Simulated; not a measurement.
# In₂CdTe₄ seen along its three axes

In₂CdTe₄ in the tetragonal space group I4̄, with a = 6.152 Å and c = 12.280 Å. Cell and atoms were relaxed with LDA.

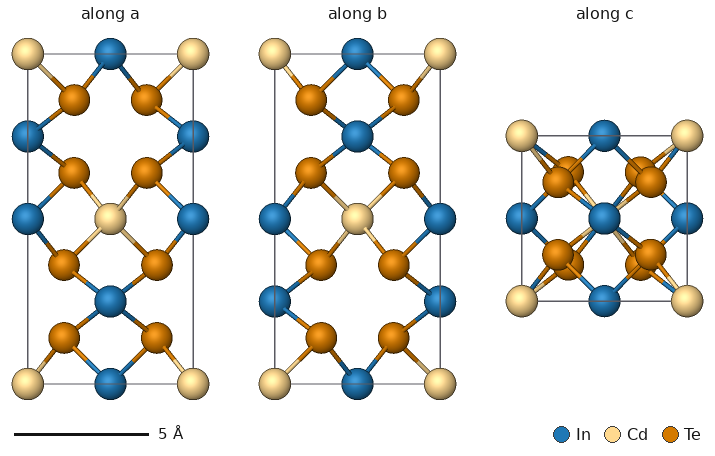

Down c the outline of the cell is a square, 6.15 Å on a side. The other two views show the cell's height c = 12.28 Å.

Atoms that lie behind one another merge in such a view: the 27 balls drawn show at 20 places down a, 20 places down b and 17 places down c.

Cost of the run (cell relaxation, LDA, CdIn2Te4, 7 atoms, k-mesh 8×8×8, cutoff 420 eV): 4.2 min of wall time on 4 threads of Arm Neoverse V1, shared host.
